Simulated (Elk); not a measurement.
# GdIn3: which magnetic order is lowest

Wanted: the moments of GdIn3 and the energy of each order that was tried.

Main program and level: Elk 11.2.3 (patched build); PBE with U = 6.00 eV on Gd f; all-electron APW+lo, Dirac cores, scalar-relativistic bands.

## (1) The starting structure

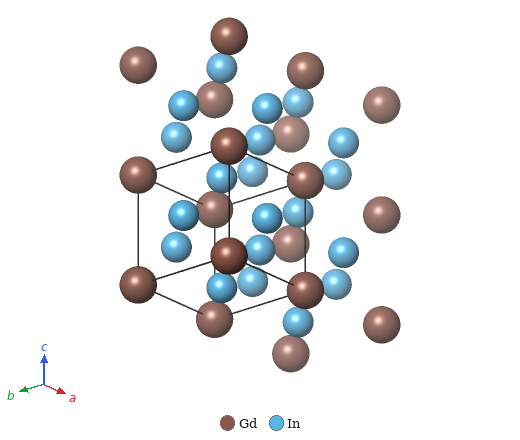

Start, viewed from a free direction; gadolinium brown, indium blue. 2×1×2 cells are drawn. Some periodic images of atoms are drawn too.

The cell comes from a database of computed structures and need not be the stable phase.

## (2) Order 1, typed as ferro +

The parallel start comes first: it fits the smallest cell, keeps the most symmetry and shows whether parallel moments form. A Hubbard U of customary size acts on the open shell; it was not fitted to this crystal.

The last three numbers of an atom's line are a seed field in its sphere. It points against the wanted moment and shrinks by the factor reducebf each loop.

Contents of elk.in:

```
tasks
  0

xctype
  20

rgkmax
  7.0

nempty
  8

swidth
  0.001837

reducebf
  0.6

epsengy
  1e-05

maxscl
  100

lmaxi
  3

lmaxo
  10

lmaxapw
  10

spinpol
  .true.

sppath
  './'

avec
  8.76708250925 0.00000000000 0.00000000000
  0.00000000000 8.76708250925 0.00000000000
  0.00000000000 0.00000000000 8.76708250925

atoms
  2
  'Gd.in'
  1
  0.0000000000 0.0000000000 0.0000000000   0.000000 0.000000 -0.500000
  'In.in'
  3
  0.5000000000 0.0000000000 0.5000000000   0.000000 0.000000 0.000000
  0.0000000000 0.5000000000 0.5000000000   0.000000 0.000000 0.000000
  0.5000000000 0.5000000000 0.0000000000   0.000000 0.000000 0.000000

ngridk
  8 8 8

dft+u
  1 1
  1 3 0.220496 0.000000
```

Launch:

```sh
$ OMP_NUM_THREADS=16 elk
```

Numbers of over 12 decimals in the logs are rounded to 6 here.

Log:

```text
Warning(init1): few empty states an atom for a second variation :    8.000000000
 they are its basis, with spin, DFT+U, afieldc (12 by default), in Hartree-Fock and RDMFT; 30 and more for pressures
Warning(linengy): could not find 1 linearisation energies in s.c. loop 11
Warning(linengy): could not find 1 linearisation energies in s.c. loop 12
Warning(linengy): could not find 1 linearisation energies in s.c. loop 37
Warning(rhonorm): total charge density incorrect for s.c. loop 37
 Calculated :    204.9982704
 Required   :    211.0000000
Warning(gndstate): core states of species 2 leak from the muffin-tin :   0.1286342671E-03

--- INFO.OUT ---
┌─────────────────────────┐
│ Elk code version 11.2.3 │
└─────────────────────────┘

All units are atomic (Hartree, Bohr, etc.)

┌─────────────────────────────────────────────────┐
│ Ground-state run starting from atomic densities │
└─────────────────────────────────────────────────┘

Lattice vectors :
   8.767082509       0.000000000       0.000000000
   0.000000000       8.767082509       0.000000000
   0.000000000       0.000000000       8.767082509

Reciprocal lattice vectors :
  0.7166791576       0.000000000       0.000000000
   0.000000000      0.7166791576       0.000000000
   0.000000000       0.000000000      0.7166791576

Unit cell volume      :    673.8531789
Brillouin zone volume :   0.3681072097

Muffin-tin inner radius fraction :   0.1000000000E-01

Nuclei treated as point charges

Species : 1 (Gd)
 parameters loaded from : Gd.in
 name : gadolinium
 nuclear charge    :   -64.00000000
 electronic charge :    64.00000000
 atomic mass :    286649.2145
 muffin-tin radius :    2.800000000
 number of radial points in muffin-tin :   1393
 inner part over the whole radius :   0.9992705866E-02
 number on inner part of muffin-tin    :    998
 approximate nuclear radius :   0.9600684756E-04
 number of mesh points to nuclear radius :    511
 atomic positions (lattice), magnetic fields (Cartesian) :
  1 :   0.00000000  0.00000000  0.00000000    0.00000000  0.00000000 -0.50000000

Species : 2 (In)
 parameters loaded from : In.in
 name : indium
 nuclear charge    :   -49.00000000
 electronic charge :    49.00000000
 atomic mass :    209300.4102
 muffin-tin radius :    2.600000000
 number of radial points in muffin-tin :   1193
 inner part over the whole radius :   0.9943151076E-02
 number on inner part of muffin-tin    :    850
 approximate nuclear radius :   0.8768807633E-04
 number of mesh points to nuclear radius :    427
 atomic positions (lattice), magnetic fields (Cartesian) :
  1 :   0.50000000  0.00000000  0.50000000    0.00000000  0.00000000  0.00000000
  2 :   0.00000000  0.50000000  0.50000000    0.00000000  0.00000000  0.00000000
  3 :   0.50000000  0.50000000  0.00000000    0.00000000  0.00000000  0.00000000

Total number of atoms per unit cell :    4
Total muffin-tin volume :    312.8188525
 ratio of muffin-tin to unit cell volume :   0.4642240510

Spin treatment :
 spin-polarised
 global magnetic field (Cartesian) :    0.000000000       0.000000000       0.000000000
 collinear magnetisation in z-direction

Number of Bravais lattice symmetries :   48
Number of crystal symmetries         :   48
Crystal has inversion symmetry
Real symmetric eigensolver will be used

k-point grid :      8     8     8
k-point offset :    0.000000000       0.000000000       0.000000000
k-point set is reduced with full crystal symmetry group
Total number of k-points :       35

Muffin-tin radius times maximum |G+k| :    7.000000000
 using average radius
Maximum |G+k| for APW functions       :    2.641509434
Maximum (1/2)|G+k|²                   :    3.488786045
Maximum |G| for potential and density :    12.00000000
Constant for pseudocharge density :    8
 order of it for each species :   15  15
 order of it for pair densities of each species (exact exchange by exxq0 0: 19) :   11   9
Radial integration step length :    1

G-vector grid sizes :     35    35    35
Number of G-vectors :    19597

Maximum angular momentum used for
 APW functions            :   10
 outer part of muffin-tin :   10
 inner part of muffin-tin :    3

Total nuclear charge    :   -211.0000000
Total core charge       :    136.0000000
Total valence charge    :    75.00000000
Total excess charge     :    0.000000000
Total electronic charge :    211.0000000

Effective Wigner radius, rₛ :   0.9135480725

Number of empty states         :     32
Total number of valence states :    140
Total number of core states    :    136

Third-order local-orbitals added for an l without core states : T
Total number of local-orbitals :     85

Exchange-correlation functional :     20     0     0
 Perdew-Burke-Ernzerhof, Phys. Rev. Lett. 77, 3865 (1996)
 gradient requirement :    1
 generalised gradient approximation (GGA)

DFT+U calculation
 fully localised limit (FLL)
 see Phys. Rev. B 52, R5467 (1995)
 species : 1 (Gd), l = 3, U =   0.22049600, J =   0.00000000

Smearing type :    3
 Fermi-Dirac
Smearing width :   0.1837000000E-02
Effective electronic temperature (K) :    580.0787206

Mixing type :    3
 Broyden mixing, J. Phys. A: Math. Gen. 17, L317 (1984)

Kohn-Sham potential initialised from atomic data

┌──────────────────────────────┐
│ Self-consistent loop started │
└──────────────────────────────┘

┌─────────────────┐
│ Loop number : 1 │
└─────────────────┘

Energies :
 Fermi                       :     0.118560
 sum of occupied eigenvalues :     -17586.487840784
 electron kinetic            :      30860.673407760
 core electron kinetic       :      30000.861203051
 Coulomb                     :     -59059.770462649
 Coulomb potential           :     -47422.170343667
 nuclear-nuclear             :     -2932.0560455613
 electron-nuclear            :     -64900.956700254
 Hartree                     :      8773.2422831670
 Madelung                    :     -35348.685290815
 xc potential                :     -1024.5213219970
 xc effective B-field        :    -0.435775
 external B-field            :      0.000000
 exchange                    :     -720.24433942703
 correlation                 :     -11.611230065109
 DFT+U                       :     0.790150
 electron entropic           :    -0.50426012941920E-02
 total energy                :     -28930.167517058
 (external B-field energy excluded from total)

Density of states at Fermi energy :    460.0672471
 (states/Hartree/unit cell)

Estimated indirect band gap :   0.4931370615E-03
 from k-point 13 to k-point 25
Estimated direct band gap   :   0.9983696086E-03
 at k-point 25

Charges :
 core                        :    136.0000000
 valence                     :    75.00000000
 interstitial                :    6.397795680
[...]
total calculated charge     :    210.9995881
 total charge                :    211.0000000
 error                       :   0.4119064560E-03

Moments :
 interstitial                :   0.1001227621
 muffin-tins
  species : 1 (Gd)
   atom 1                    :    5.767708774
  species : 2 (In)
   atom 1                    :  -0.1117978568E-01
   atom 2                    :  -0.1117978568E-01
   atom 3                    :  -0.1117978568E-01
 total in muffin-tins        :    5.734169417
 total moment                :    5.834292179

┌─────────────────┐
│ Loop number : 2 │
└─────────────────┘

Energies :
 Fermi                       :     0.148275
 sum of occupied eigenvalues :     -17586.605977326
 electron kinetic            :      30838.894224240
 core electron kinetic       :      30002.253653674
 Coulomb                     :     -59039.293919860
 Coulomb potential           :     -47463.731817138
 nuclear-nuclear             :     -2932.0560455613
 electron-nuclear            :     -64818.303775373
 Hartree                     :      8711.0659010746
 Madelung                    :     -35307.428011291
 xc potential                :     -961.18847546368
 xc effective B-field        :    -0.675934
 external B-field            :      0.000000
 exchange                    :     -718.65207657142
 correlation                 :     -11.582291545474
 DFT+U                       :     0.762770
 electron entropic           :    -0.57760951443693E-03
 total energy                :     -28929.871871245
 (external B-field energy excluded from total)

Density of states at Fermi energy :    53.31666616
 (states/Hartree/unit cell)

Estimated indirect band gap :   0.2044275535E-02
 from k-point 13 to k-point 18
Estimated direct band gap   :   0.3128011817E-02
 at k-point 11

Charges :
 core                        :    136.0000000
 valence                     :    75.00000000
 interstitial                :    7.000467862
 muffin-tins (core leakage)
  species : 1 (Gd)
   atom 1                    :    62.14964805     (  0.9950852615E-05)
  species : 2 (In)
   atom 1                    :    47.28329469     (  0.1340138104E-03)
   atom 2                    :    47.28329469     (  0.1340138104E-03)
   atom 3                    :    47.28329469     (  0.1340138104E-03)
 total in muffin-tins        :    203.9995321
 total calculated charge     :    210.9995888
 total charge                :    211.0000000
 error                       :   0.4112486484E-03

Moments :
 interstitial                :   0.7625611579E-01
 muffin-tins
  species : 1 (Gd)
   atom 1                    :    7.091079765
  species : 2 (In)
   atom 1                    :  -0.1789361155E-01
   atom 2                    :  -0.1789361155E-01
   atom 3                    :  -0.1789361155E-01
 total in muffin-tins        :    7.037398930
 total moment                :    7.113655046

RMS change in Kohn-Sham potential (target) :    2.086272023     (  0.1000000000E-05)
Absolute change in total energy (target)   :   0.2956458130     (  0.1000000000E-04)

[... loops 3 to 59 left out ...]

┌──────────────────┐
│ Loop number : 60 │
└──────────────────┘

Energies :
 Fermi                       :     0.254730
 sum of occupied eigenvalues :     -17570.858198333
 electron kinetic            :      30843.024259232
 core electron kinetic       :      30001.204331702
 Coulomb                     :     -59043.594257059
 Coulomb potential           :     -47460.038250417
 nuclear-nuclear             :     -2932.0560455613
 electron-nuclear            :     -64830.374353573
 Hartree                     :      8718.8361420744
 Madelung                    :     -35313.575131851
 xc potential                :     -953.15606657258
 xc effective B-field        :    -0.688140
 external B-field            :      0.000000
 exchange                    :     -718.96377023115
 correlation                 :     -11.582605429807
 DFT+U                       :     0.763890
 electron entropic           :    -0.47773824039531E-03
 total energy                :     -28930.352961123
 (external B-field energy excluded from total)

Density of states at Fermi energy :    43.33813728
 (states/Hartree/unit cell)

Estimated indirect band gap :   0.1839045788E-02
 from k-point 11 to k-point 11
Estimated direct band gap   :   0.1839045788E-02
 at k-point 11

Charges :
 core                        :    136.0000000
 valence                     :    75.00000000
 interstitial                :    6.839732351
 muffin-tins (core leakage)
  species : 1 (Gd)
   atom 1                    :    62.02377325     (  0.9607183280E-05)
  species : 2 (In)
   atom 1                    :    47.37883147     (  0.1286342672E-03)
   atom 2                    :    47.37883147     (  0.1286342672E-03)
   atom 3                    :    47.37883147     (  0.1286342672E-03)
 total in muffin-tins        :    204.1602676
 total calculated charge     :    210.9996052
 total charge                :    211.0000000
 error                       :   0.3948350181E-03

Moments :
 interstitial                :  -0.9957433634E-01
 muffin-tins
  species : 1 (Gd)
   atom 1                    :   -7.146315286
  species : 2 (In)
   atom 1                    :   0.1473102107E-01
   atom 2                    :   0.1473102107E-01
   atom 3                    :   0.1473102107E-01
 total in muffin-tins        :   -7.102122223
 total moment                :   -7.201696559

RMS change in Kohn-Sham potential (target) :   0.5228698721E-07 (  0.1000000000E-05)
Absolute change in total energy (target)   :   0.3272256436E-05 (  0.1000000000E-04)

Convergence targets achieved

┌──────────────────┐
│ Loop number : 61 │
└──────────────────┘

Energies :
 Fermi                       :     0.254730
 sum of occupied eigenvalues :     -17570.858200313
 electron kinetic            :      30843.024255356
 core electron kinetic       :      30001.204328789
 Coulomb                     :     -59043.594252120
 Coulomb potential           :     -47460.038247849
 nuclear-nuclear             :     -2932.0560455613
 electron-nuclear            :     -64830.374346682
 Hartree                     :      8718.8361401233
 Madelung                    :     -35313.575128196
 xc potential                :     -953.15606719262
 xc effective B-field        :    -0.688140
 external B-field            :      0.000000
 exchange                    :     -718.96377023516
 correlation                 :     -11.582605412530
 DFT+U                       :     0.763890
 electron entropic           :    -0.47773649376971E-03
 total energy                :     -28930.352960043
 (external B-field energy excluded from total)

Density of states at Fermi energy :    43.33791255
 (states/Hartree/unit cell)

Estimated indirect band gap :   0.1839183623E-02
 from k-point 11 to k-point 11
Estimated direct band gap   :   0.1839183623E-02
 at k-point 11

Charges :
 core                        :    136.0000000
 valence                     :    75.00000000
 interstitial                :    6.839732217
 muffin-tins (core leakage)
  species : 1 (Gd)
   atom 1                    :    62.02377324     (  0.9607182967E-05)
  species : 2 (In)
   atom 1                    :    47.37883151     (  0.1286342671E-03)
   atom 2                    :    47.37883151     (  0.1286342671E-03)
   atom 3                    :    47.37883151     (  0.1286342671E-03)
 total in muffin-tins        :    204.1602678
 total calculated charge     :    210.9996052
 total charge                :    211.0000000
 error                       :   0.3948350168E-03

Moments :
 interstitial                :  -0.9957574754E-01
 muffin-tins
  species : 1 (Gd)
   atom 1                    :   -7.146317456
  species : 2 (In)
   atom 1                    :   0.1473102234E-01
   atom 2                    :   0.1473102234E-01
   atom 3                    :   0.1473102234E-01
 total in muffin-tins        :   -7.102124389
 total moment                :   -7.201700137

┌──────────────────────────────┐
│ Self-consistent loop stopped │
└──────────────────────────────┘

Warning : core states of species 2 leak from the muffin-tin :   0.1286342671E-03

Wrote STATE.OUT
```

It took 14 min on 16 threads of Arm Neoverse V2, shared host; peak memory 2.9 GiB.

Spin moment in the muffin-tin sphere by atom:

```csv
atom,spin moment in the muffin-tin sphere (μB)
Gd1,-7.15
In2,0.01
In3,0.01
In4,0.01
```

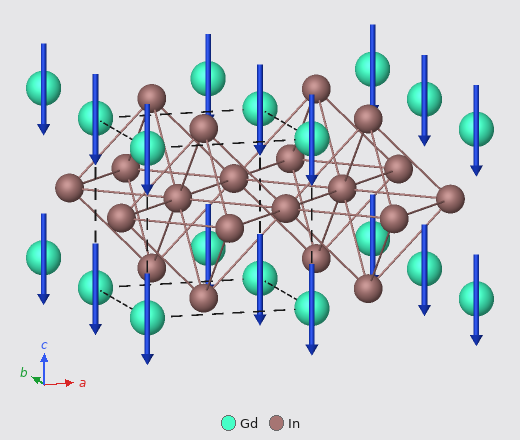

Spin moment in the muffin-tin sphere as arrows, the longest 7.15 μB. Up and down stand for the sign. Arrows give size and sign along the axis of quantisation, drawn up and down the page. 2×2×1 cells are drawn. Some periodic images of atoms are drawn too.

Read from the output:

| Quantity | Value |
| --- | --- |
| density of states at the Fermi level | 1.593 states/eV/cell |
| moment between the spheres | -0.09958 μB |
| magnetization | -7.202 μB |
| final state | ferromagnetic |

The seeded moments ended reversed as a whole, which leaves the pattern as it was.

After 61 cycles the largest moment stands at 7.15 μB.

(Part 1 of 2 ends here.)

[Logs and program files are shortened in this print: banners, set-up blocks, solver, clock and traceback lines can be left out without a mark of their own.]

[Logs are printed without paths, hosts, clocks, repeated set-up lines and the standing remarks that a program may print on its own settings, such as how far it seeks lower states.]

[Hosts, paths, dates, database ids (printed as entryN), source tags and the programs' standing remarks are cut or masked in the printed files.]

[Where a cell is said to come from a database of computed structures, the database is the Materials Project.]
